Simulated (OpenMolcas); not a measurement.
Multiconfigurational calculation, with input and output: Pr⁴⁺

System: Pr⁴⁺, among 4 point charges of −1 e at 3.05 Å, tetrahedron (Td), whose field is part of the energies.
Method: state-averaged CASSCF, active space 1 electron in the shell 4f, basis ANO-RCC-VDZP, DKH2 scalar Hamiltonian, spin-orbit coupling by RASSI with atomic mean-field integrals (OpenMolcas).

Input file:
```
&GATEWAY
Coord
1

Pr 0.0 0.0 0.0
Basis=ANO-RCC-VDZP
Group=NoSym
NoMove
AngMom=0.0 0.0 0.0
AMFI
XField
4 Angstrom 0
1.760918 1.760918 1.760918 -1.000000
1.760918 -1.760918 -1.760918 -1.000000
-1.760918 1.760918 -1.760918 -1.000000
-1.760918 -1.760918 1.760918 -1.000000
&SEWARD
&RASSCF
FileOrb=start.orb
Symmetry=1
Spin=2
nActEl=1 0 0
Inactive=27
Ras2=7
CIRoot=7 7 1
SDav=7
CIMx=300
Iter=120 100
PrWF=0.3
OrbListing=Nothing
MaxOrb=0
>>> COPY $Project.JobIph JOB001
&RASSI
NrOfJobIphs=1 7
1 2 3 4 5 6 7
IphNames
JOB001
EJob
SpinOrbit
DIPRint=1.0
SOCoupling=1000.0
Subsets=2
Property=9
'ANGMOM' 1 'ANGMOM' 2 'ANGMOM' 3 'MLTPL  1' 1 'MLTPL  1' 2 'MLTPL  1' 3
'AMFI' 1 'AMFI' 2 'AMFI' 3
SOProperty=3
'ANGMOM' 1 'ANGMOM' 2 'ANGMOM' 3
```

The file start.orb holds starting orbitals from an earlier step. A driver script formed the levels outside the program, from RASSI's spin-orbit matrix and the active-space energies, averaged over the components of each term or state.

Hardware: 1 thread of AMD EPYC (Zen 5), 176 GiB of memory available, shared host.

Command:
```bash
OMP_NUM_THREADS=1 MOLCAS_MEM=2252 MOLCAS_PROJECT=a pymolcas a.inp > a.log  # once for each step of the input, in one work folder
```

Log (extracts):
```
--- SEWARD ---
Basis set label: PR.ANO-RCC...7S6P4D2F1G.

      Electronic valence basis set:
      ------------------
      Associated Effective Charge  59.000000 au
      Associated Actual Charge     59.000000 au
      Nuclear Model: Point charge

      Shell  nPrim  nBasis  Cartesian Spherical Contaminant
         s      25       7        X
         p      22       6        X
         d      15       4                 X
         f      11       2                 X
         g       4       1                 X
                  Relativistic Douglas-Kroll-Hess integrals:
                    - DKH order of Hamiltonian: 2
                    - DKH order of Properties : 0
                  Atomic mean-field integrals
--- RASSCF ---
Wave function specifications:
      -----------------------------

      Number of closed shell electrons          54
      Number of electrons in active shells       1
      Max number of holes in RAS1 space          0
      Max nr of electrons in RAS3 space          0
      Number of inactive orbitals               27
      Number of active orbitals                  7
      Number of secondary orbitals              34
      Spin quantum number                      0.5
      State symmetry                             1
Orbital specifications:
      -----------------------

      Symmetry species                           1
                                                 a
      Frozen orbitals                            0
      Inactive orbitals                         27
      Active orbitals                            7
      RAS1 orbitals                              0
      RAS2 orbitals                              7
      RAS3 orbitals                              0
      Secondary orbitals                        34
      Deleted orbitals                           0
      Number of basis functions                 68
      Number of CSFs                             7
      Number of root(s) required                 7
      Iter CI   SX   CI       RASSCF       Energy    max ROT     max BLB   max BLB  Level Ln srch  Step   QN
          iter iter root      energy       change     param      element    value   shift minimum  type update
 Nr of preliminary CI iterations:   1
      Total energies have been shifted. Add                -9000.00 au
        1   1    8    0  -229.57333272    0.00E+00  -1.77E-01*  27  42 1 -4.49E-01*  0.00   0.00    SX    NO
        2   1    7    0  -229.86830361   -2.95E-01* -5.68E-02   21  50 1  8.89E-02*  0.33   0.00    SX    NO
        3   1    6    0  -229.87844417   -1.01E-02* -1.14E-02   25  37 1  1.46E-02*  0.27   0.00    SX    NO
        4   1    6    0  -229.87893942   -4.95E-04* -3.06E-03   23  52 1  4.00E-03*  0.29   0.00    SX    NO
        5   1    6    0  -229.87896691   -2.75E-05* -6.41E-04   25  37 1  8.31E-04*  0.28   0.91    QN   YES
        6   1    5    0  -229.87896865   -1.75E-06* -2.62E-04   26  46 1  1.58E-04*  0.28   1.17    QN   YES
        7   1    5    0  -229.87896874   -8.38E-08*  1.47E-04   26  46 1  4.93E-05   0.28   1.01    QN   YES
        8   1    4    0  -229.87896875   -8.84E-09  -3.46E-05   27  39 1 -2.33E-05   0.28   1.05    QN   YES
      Convergence after  8 iterations
        9   1    4    0  -229.87896875   -1.36E-09  -3.46E-05   27  31 1 -4.55E-06   0.28   1.05    QN   YES
      Natural orbitals and occupation numbers for root  1
      sym 1:  -0.000000   0.000000   0.000000   1.000000   0.000000   0.000000   0.000000
      Natural orbitals and occupation numbers for root  2
      sym 1:   0.000000   0.000000   0.000000   0.000000   1.000000   0.000000  -0.000000
      Natural orbitals and occupation numbers for root  3
      sym 1:  -0.000000   0.000000   1.000000  -0.000000  -0.000000   0.000000  -0.000000
::    RASSCF root number  1 Total energy:  -9229.87905538
::    RASSCF root number  2 Total energy:  -9229.87905538
::    RASSCF root number  3 Total energy:  -9229.87905538
::    RASSCF root number  4 Total energy:  -9229.87895494
::    RASSCF root number  5 Total energy:  -9229.87895494
::    RASSCF root number  6 Total energy:  -9229.87895494
::    RASSCF root number  7 Total energy:  -9229.87875026
--- RASSI ---
SPIN-FREE ENERGIES:
  (Shifted by EMIN (a.u.) =      -9229.8790553836)

 SF State       Relative EMIN(au)   Rel lowest level(eV)    D:o, cm**(-1)      L_eff

     1             0.0000000000        0.0000000000              0.0000         3.0
     2             0.0000000000        0.0000000000              0.0000         3.0
     3             0.0000000000        0.0000000000              0.0000         3.0
     4             0.0001004413        0.0027331457             22.0443         3.0
     5             0.0001004413        0.0027331457             22.0443         3.0
     6             0.0001004413        0.0027331457             22.0443         3.0
     7             0.0003051203        0.0083027460             66.9662         3.0
     Dipole printing threshold changed to   1.00000000E+00

++ Dipole transition strengths (spin-free states):
   -----------------------------------------------
     for osc. strength at least  1.00000000E+00

  ( Max oscillator strength is only    1.4478070415227463E-010 )
--
Eigenvalues of complex Hamiltonian:
   -----------------------------------
  (Shifted by EMIN (a.u.) =      -9229.8790553836)

 SO State       Relative EMIN(au)   Rel lowest level(eV)    D:o, cm**(-1)     J-value

     1            -0.0081520163        0.0000000000              0.0000         1.8
     2            -0.0081520163        0.0000000000              0.0000         1.5
     3            -0.0081520163        0.0000000000              0.0000         2.2
     4            -0.0081520163        0.0000000000              0.0000         2.3
     5            -0.0080015406        0.0040946516             33.0256         2.0
     6            -0.0080015406        0.0040946516             33.0256         2.0
     7             0.0061403977        0.3889163976           3136.8223         2.8
     8             0.0061403977        0.3889163976           3136.8223         2.8
     9             0.0062058466        0.3906973533           3151.1867         3.0
    10             0.0062058466        0.3906973533           3151.1867         2.9
    11             0.0062058466        0.3906973533           3151.1867         2.6
    12             0.0062058466        0.3906973533           3151.1867         2.6
    13             0.0063599263        0.3948900755           3185.0033         2.8
    14             0.0063599263        0.3948900755           3185.0033         2.8
Weights of the five most important spin-orbit-free states for each spin-orbit state.

 SO State  Total energy (au)           Spin-free states, spin, and weights
 -------------------------------------------------------------------------------------------------------
    1        -0.008152       2 0.5  0.3446    3 0.5  0.1986    5 0.5  0.1776    1 0.5  0.1028    6 0.5  0.0930
    2        -0.008152       3 0.5  0.3119    2 0.5  0.2991    6 0.5  0.1831    4 0.5  0.0941    5 0.5  0.0768
    3        -0.008152       1 0.5  0.3979    4 0.5  0.1855    3 0.5  0.1742    6 0.5  0.0945    5 0.5  0.0740
    4        -0.008152       1 0.5  0.3256    3 0.5  0.1767    2 0.5  0.1438    5 0.5  0.1435    4 0.5  0.1091
    5        -0.008002       7 0.5  0.4216    4 0.5  0.1928    6 0.5  0.1928    5 0.5  0.1928    3 0.5  0.0000
    6        -0.008002       7 0.5  0.4216    4 0.5  0.1928    6 0.5  0.1928    5 0.5  0.1928    3 0.5  0.0000
    7         0.006140       1 0.5  0.3333    3 0.5  0.3333    2 0.5  0.3333    6 0.5  0.0000    5 0.5  0.0000
    8         0.006140       1 0.5  0.3333    3 0.5  0.3333    2 0.5  0.3333    6 0.5  0.0000    4 0.5  0.0000
    9         0.006206       6 0.5  0.3481    5 0.5  0.2882    2 0.5  0.2165    3 0.5  0.1036    1 0.5  0.0338
   10         0.006206       6 0.5  0.3217    5 0.5  0.3208    2 0.5  0.2024    3 0.5  0.1152    1 0.5  0.0364
   11         0.006206       4 0.5  0.4208    1 0.5  0.2077    5 0.5  0.1388    3 0.5  0.1263    6 0.5  0.0864
   12         0.006206       4 0.5  0.4272    1 0.5  0.1940    3 0.5  0.1268    5 0.5  0.1136    6 0.5  0.1052
```

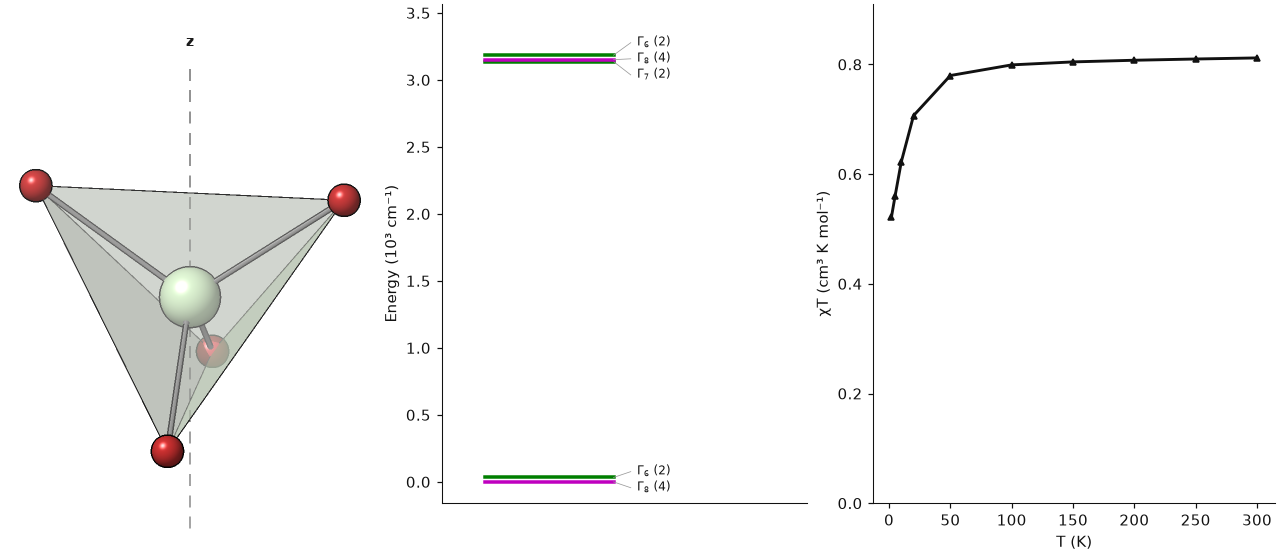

Pr⁴⁺ (4f) among 4 point charges of −1 e at 3.05 Å, arranged as: tetrahedron (Td), with its levels and susceptibility. Labels give the representation in O, Td, D4 or D3 as the site allows (double group for half-integer spin) where it could be assigned and, in brackets, the degeneracy; spin-free states, where drawn, share the zero of the spin-orbit levels. Powder susceptibility by Van Vleck's formula. The ground level is Γ₈, 4-fold degenerate, 100 % from states of spin multiplicity 2, effective J = 2.50, with |mJ| = 1/2 the largest share (50 %). The next level lies at 33 cm⁻¹ (Γ₆). The lowest J multiplet spreads over 33 cm⁻¹. χT is 0.522 cm³ K mol⁻¹ at 2 K and 0.812 at 300 K, an effective moment of 2.55 μB.

Key numbers:

```
                                 quantity                value
                                  outcome            converged
      energy of the lowest spin-free term  −9229.87906 hartree
    energy of the lowest spin-orbit level  −9229.88721 hartree
largest spread among components of a term             0.0 cm⁻¹
                                wall time                2.3 s
```

Remarks:

Caveats: point charges have no covalency.
